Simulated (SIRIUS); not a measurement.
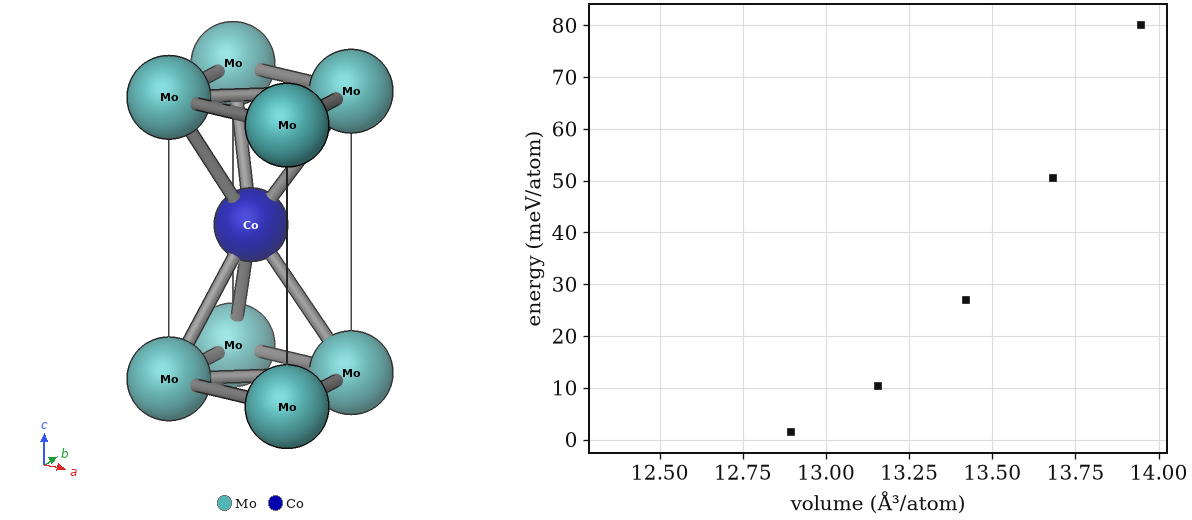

The picture above shows the energy against volume for CoMo, space group P-6m2 (No. 187). The conventional cell is drawn beside the plot.

The given structure:
```yaml
crystal:
  lattice:
    - [2.69493, 0.00000, 0.00000]
    - [-1.34746, 2.33388, 0.00000]
    - [0.00000, 0.00000, 4.18362]
  atoms:
    - { symbol: Mo, position: [0.33333, 0.66667, 0.00000] }
    - { symbol: Co, position: [0.66667, 0.33333, 0.50000] }
```

Computed with SIRIUS 7.12.0: all-electron LAPW DFT, collinear spins; energies at scaled volumes of the given cell, shape and fractions fixed, counted from the fit's minimum, third-order Birch-Murnaghan fit. Level: PBEsol, collinear spin.

k mesh 11×11×7; occupations Fermi–Dirac; smearing width 0.05 eV; potentials all electron FP LAPW; program settings basis apw+lo standard, gk cutoff 3.83 1/bohr, pw cutoff 20 1/bohr.

The points at volume 12.37 Å³/atom and 12.63 Å³/atom are left out of the plot. What values does the calculation give there?

```tsv
volume (Å³/atom)	energy (meV/atom)
12.37	10.12
12.63	0.89
```

Caveats: shape and atomic fractions are frozen while scaling, which makes layered, chain and framework solids too stiff.

Time and hardware: the PBEsol equation of state behind this (2 atoms in its input) needed 20 min of wall time on one thread of Arm Neoverse V2. The host was shared with other jobs, which can slow a run.
